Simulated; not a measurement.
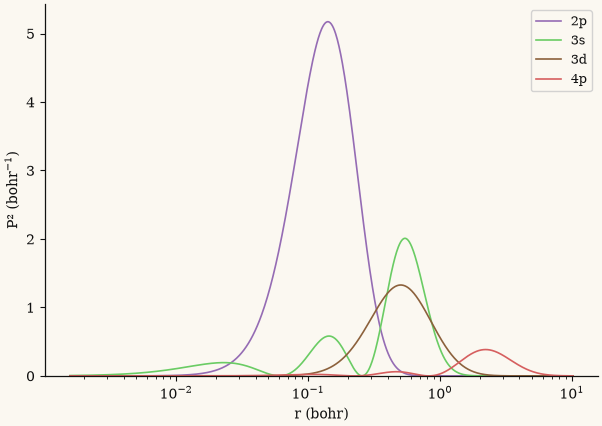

A free Ge atom; electrons: [Ar] 3d10 4s2 4p2. All numbers are computed, not measured: scalar-relativistic Kohn-Sham, PBE, spin-unpolarised, spherical densities, finite nucleus (the in-house radial solver).

The plot shows the radial probability densities P² of 4p, 2p, 3s and 3d.

> Read the plot.

2p: outer maximum at 0.141 bohr, ⟨r⟩ = 0.184 bohr, 0 nodes, eigenvalue −1199 eV; 3s: outer maximum at 0.542 bohr, ⟨r⟩ = 0.624 bohr, 2 nodes, eigenvalue −168.5 eV; 3d: outer maximum at 0.504 bohr, ⟨r⟩ = 0.737 bohr, 0 nodes, eigenvalue −29.3 eV; 4p: outer maximum at 2.21 bohr, ⟨r⟩ = 2.90 bohr, 2 nodes, eigenvalue −3.90 eV.

Run time: the run behind this took 0.09 s (wall time) on one thread (processor not recorded).
